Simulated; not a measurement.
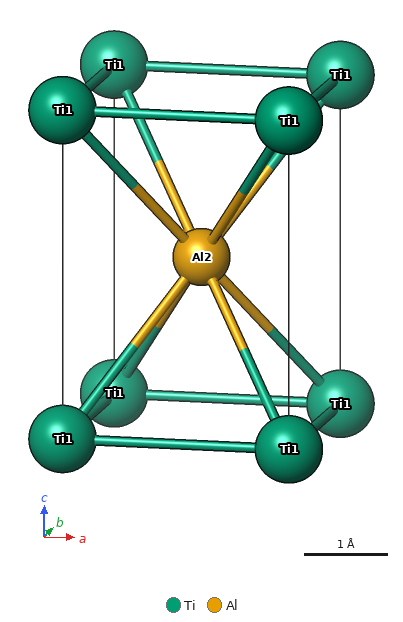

Fig. 1: The structure as given in the input (ball-and-stick view of the cell of the calculation, set on other vectors, seen slightly off an axis; atoms are numbered from 1 in the order of the input). An atom can appear more than once, as a periodic image. Near neighbours in the periodic cell (some may lie outside the picture): Ti has 8 Al at 2.84 Å and 4 Ti at 2.81 Å; Al has 4 Al at 2.81 Å and 8 Ti at 2.84 Å.

## Single-point calculation of TiAl

TiAl (P4/mmm, 2 atoms in the cell), computed with DFT, r2SCAN, plane waves, PAW, no spin polarisation.

The structure derives from an entry of the Crystallography Open Database. Figures and captions count atoms from 1; the log counts them from 0 in places.

### The program's output
```
Warning: crystal.symmetry: narrowed to the stabiliser of the k-point mesh — unitary ops 16 → 2; excluded 14 operations that carry a point of the 10×9×35 mesh (shift [0, 0, 0]) off the mesh (the run samples exactly the mesh kpoints.mp_grid names, as under crystal.symmetry.detect: false, and its converged state has the mesh's symmetry, not the crystal's; ε∞, the Born charges and the force constants of a linear response (`dielectric:` by the response, `phonons.method: dfpt`) are averaged over those of the crystal's operations that the state keeps within a tolerance, where `mesh_tensors`, `unaveraged_element` or `gamma_mean_max_change_ev_ang2` stands beside them; a row that `dielectric.field_direction` solves alone is averaged likewise, with nothing beside; a Γ-centred mesh of equal divisions is mapped onto itself by every operation and keeps the whole group, as does a half-shifted one under kpoints.further_shifts: images)
basis.fft_grid_basis auto: the FFT boxes are laid along the combinations [[1, 1, 2], [-1, 0, -1], [0, 0, 1]] of the cell's own vectors, 2.811, 4.065 and 2.811 Å long. The dense box has 27×30×24 points. Along the cell's own vectors, as sized, it would have 40×45×24, 2.22 times as many. basis.fft_grid_basis: typed keeps the cell's own vectors: state it where this run's energies or levels are differenced outside the engine with another run's, or held beside a run that keeps those vectors.
Engine: dft, x86_64-unknown-linux-gnu
Pseudopotentials: kind: paw
Pseudopotential: Ti, paw, valence charge 12, recommended cutoff 500 eV (meta_gga), Ti.paw
Pseudopotential: Al, paw, valence charge 3, recommended cutoff 500 eV (meta_gga), Al.paw
Functional definition: r2SCAN
  parameter k0 = 0.174
  parameter k1 = 0.065
  parameter a1 = 4.9479
  exchange = r2scan_x(k0 = k0, k1 = k1, a1 = a1)
  correlation = r2scan_c
Crystal: 2 atoms, lattice volume = 32.110 Å³
Basis set: ecut = 500 eV, 815 PW (Γ), FFT grids on a1+a2+2a3, −a1−a3, a3, exchange–correlation on 108×120×96 points (64 copies of the dense FFT grid, shifted against one another)
Bands: 12, of which v1, the nominal top of the filled ones, is band 8 counted from 1 (7 counted from 0)
Symmetry: 2 space group operations
k-points: 1576 of 3150
Non-local potential: Ti, projectors of the file, l = 0: 3, l = 1: 2, l = 2: 3, l = 3: 1
Non-local potential: Al, projectors of the file, l = 0: 2, l = 1: 2, l = 2: 1
PAW form: soft (Blöchl's): semilocal exchange-correlation on the pseudo side does not see the compensation charge
PAW frozen core: Ti, regenerated for the run's functional (the file was generated under x = pbe(κ = 0.804, μ = 0.2195149727645171), c = pbe(β = 0.06672455060314922))
PAW frozen core: Al, regenerated for the run's functional (the file was generated under x = pbe(κ = 0.804, μ = 0.2195149727645171), c = pbe(β = 0.06672455060314922))
PAW one-centre angular grid: Ti, 590 points (default); XC on 160 Gauss nodes
PAW one-centre angular grid: Al, 302 points (default); XC on 160 Gauss nodes
Initial density: superposition of atomic densities (neutral atoms: chi_scale 0, normalization atom), corrected by the library's trained network
Initial wavefunctions: pseudopotential atomic-orbital guess
Functional: x = r2scan, c = r2scan; τ floored in thin density (d = 2e-4 eV/Å³)
SCF iter   1: F=—  HF=-3045.658060 eV  |F-HF|=—  |Δ(HF+E_count)|=         —  Δρ=1.18e-2  dr2=3.83e-2  dr2_τ=1.89e-2  ethr=1.77e-3  ⟨swp⟩=4.9  Hψ=95860  notcnv=0
preconditioner: auto → none  [metal: Δε(μ)=0.000 eV  Ē_g=5.807 eV  σ=0.100 eV  W_gap=0.00  n_scr=6 (ndim 8)  ℏωp=17.3 eV  f_vac=0.000  D(μ)=1.54/eV (n_scr^D=14)  sad-step TF]
SCF iter   2: F=—  HF=-3045.688562 eV  |F-HF|=—  |Δ(HF+E_count)|=   3.05e-2  Δρ=4.22e-3  dr2=3.78e-3  dr2_τ=6.05e-4  ethr=2.55e-4  ⟨swp⟩=2.6  Hψ=47706  notcnv=0  defer=313
SCF iter   3: F=—  HF=-3045.688993 eV  |F-HF|=—  |Δ(HF+E_count)|=   4.31e-4  Δρ=1.97e-3  dr2=9.39e-4  dr2_τ=4.42e-5  ethr=2.52e-5  ⟨swp⟩=2.2  Hψ=24149  notcnv=0  defer=313
SCF iter   4: F=—  HF=-3045.689301 eV  |F-HF|=—  |Δ(HF+E_count)|=   3.08e-4  Δρ=8.87e-4  dr2=2.52e-4  dr2_τ=2.01e-5  ethr=6.26e-6  ⟨swp⟩=2.7  Hψ=28178  notcnv=0  defer=313
SCF iter   5: F=—  HF=-3045.689314 eV  |F-HF|=—  |Δ(HF+E_count)|=   1.27e-5  Δρ=2.04e-4  dr2=6.48e-6  dr2_τ=4.81e-7  ethr=1.68e-6  ⟨swp⟩=2.1  Hψ=22218  notcnv=0  defer=313
SCF iter   6: F=—  HF=-3045.689317 eV  |F-HF|=—  |Δ(HF+E_count)|=   3.08e-6  Δρ=1.82e-5  dr2=4.38e-8  dr2_τ=2.01e-9  ethr=6.67e-10  ⟨swp⟩=3.8  Hψ=77557  notcnv=0
SCF iter   7: F=-3045.689317 eV  HF=-3045.689317 eV  |F-HF|=2.10e-10  |Δ(HF+E_count)|=   3.25e-8  Δρ=2.63e-6  dr2=1.75e-9  dr2_τ=4.39e-11  ethr=2.92e-10  ⟨swp⟩=2.0  Hψ=58315  notcnv=0
the search or the solves at the SCF's close seem to have found levels that the self-consistency loop had missed (the run counts 1). By its estimate they hold under 1e-12 electrons; where the run keeps them, the occupations were computed again with them
SCF 1 converged in 7 iterations: F = -3045.689317 eV  dr2 = 1.75e-9
  greatest PAW one-centre occupation: 1.001 electrons in one spin orbital (limit 2), on the Ti atom at site 0 (counted from 0), in its partial waves of l = 1
SCF converged after 7 iterations
Free energy (F): -3045.689317 eV
Harris-Foulkes:  -3045.689317 eV  (|F-HF|=2.10e-10)
Internal energy: -3045.681573 eV  (E = F + TS)
E sigma→0 (E₀):  -3045.685445 eV
Entropy (-TS):   -0.007744 eV (-3.872 meV/atom)
Fermi energy:    11.115520 eV
--- Per-component energies (eV) ---
  E_band       = -176.662389
  E_kinetic    = 297.188574
  E_local      = -1069.651324  (includes V_loc(G=0)·N_el)
  E_nonlocal   = 17.867319
  E_hartree    = 458.409507
  E_xc         = -130.323195
  E_vxc        = -164.827074  (∫ρ·V_xc dr)
  E_paw        = -1530.532110  (= ΣΔE_a)
  E_vpaw       = -184.397443  (= ΣTr[D̂ρ^β])
  E_aug_tail   = 0.000093  (compensation charges beyond the density's cutoff)
  E_vtau       = 10.339088  (kinetic-family band-sum trace: ∫τ·v_τ [+ j·A + Jᵃ·Aᵃ] dr)
  E_ewald      = -1088.326872
  E_core_change = -0.313565  (= ΣΔE_core)
  E_smearing   = -0.007744  (= −TS)
  E_closure    = 0.000000  (closes the sum)
  Σ components = -3045.689317   (vs F -3045.689317, Δ=0.00e0)
--- Forces (eV/Å), atoms counted from 1 ---
  atom   1  Ti     0.00000000     0.00000000     0.00000000
  atom   2  Al     0.00000000     0.00000000     0.00000000
  max |Σ_I F_I| component: 0.00e0 eV/Å
--- Stress (GPa, compression-positive) ---
       -0.033216       0.041745      -0.006577
        0.041743       0.047908       0.040762
       -0.006580       0.040760       0.045389
  P = ⅓ Tr σ = 0.0200 GPa (0.200 kbar)
--- Band table (eV; the first three rows and the last of 1576) ---
  k-point 0: bands = ["-47.8511", "-23.2091", "-22.7219", "-22.7212", "1.4671", "9.1208", "10.1432", "10.5899", "13.5052", "13.5060", "14.8475", "17.7102"]
  k-point 1: bands = ["-47.8486", "-23.2067", "-22.7386", "-22.7242", "1.5610", "9.1412", "10.1786", "10.5617", "13.4614", "13.6344", "14.7606", "17.7341"]
  k-point 2: bands = ["-47.8411", "-23.1998", "-22.7867", "-22.7327", "1.8399", "9.1872", "10.2753", "10.5171", "13.3287", "13.9682", "14.5104", "17.5353"]
  k-point 1575: bands = ["-47.8422", "-23.2194", "-22.7851", "-22.7196", "3.2097", "5.7790", "10.4707", "11.9781", "12.5876", "13.1725", "14.6091", "18.5238"]
```

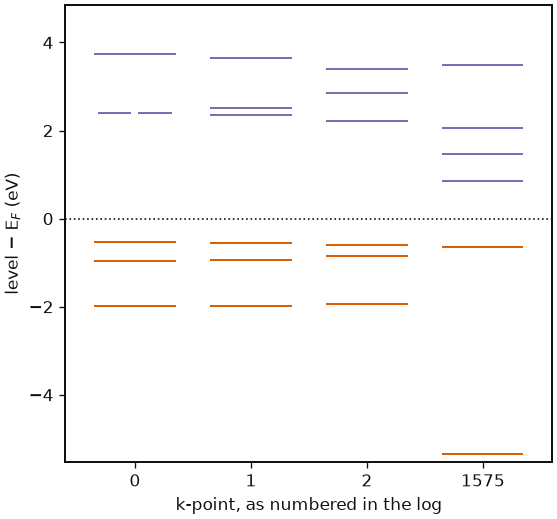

Fig. 2: Kohn–Sham levels near the Fermi level (dotted) at the few k-points that the log prints; levels within 0.02 eV of each other stand side by side. The system is metallic on the full mesh.

This output came from the following input.

### The input
```yaml
crystal:
  lattice:
    - [4.9420127934, 0.0, 0.0]
    - [-1.7452346169, 5.4108137932, 0.0]
    - [-1.5983890882, -1.9754557631, 1.2008272871]
  atoms:
    - { symbol: Ti, position: [0.0, 0.0, 0.0] }
    - { symbol: Al, position: [0.0, 0.5, 0.0] }
basis:
  ecutwfc: 500
kpoints:
  mp_grid: { grid: [10, 9, 35] }
hamiltonian:
  xc: r2scan
scf:
  occupations: { method: gaussian, width: 0.1 }
output:
  forces: true
  eigenvalues: true
  stress: true
```

Launch command:
```bash
dft run input.yaml --threads 4 --pin off --max-ram 10240MiB --backend cpu --events-out ev --progress --plain --runs-dir out
```

### Results in brief

```json
{"quantity": "outcome", "value": "converged"}
{"quantity": "space group (tolerance 0.01 Å)", "value": "P4/mmm (123)"}
{"quantity": "electrons treated", "value": "15"}
{"quantity": "free energy", "value": "−3045.6893 eV"}
{"quantity": "Fermi energy", "value": "11.116 eV"}
{"quantity": "gap on the k-point mesh", "value": "none (metallic)"}
{"quantity": "pressure", "value": "0.02 GPa"}
{"quantity": "largest force (length of the vector)", "value": "under 0.001 eV/Å"}
{"quantity": "hardware", "value": "4 threads of Intel Xeon (Granite Rapids), 32 GiB of memory available, shared host"}
{"quantity": "wall time", "value": "12 s (CPU time 46 s)"}
{"quantity": "peak memory", "value": "1.1 GiB"}
```

### Notes

Settings chosen away from the usual ones: kpoints.mp_grid.grid set to [10, 9, 35] (from [8, 7, 28]). Warnings of the run: the k-point mesh lowers the symmetry that the run can use.
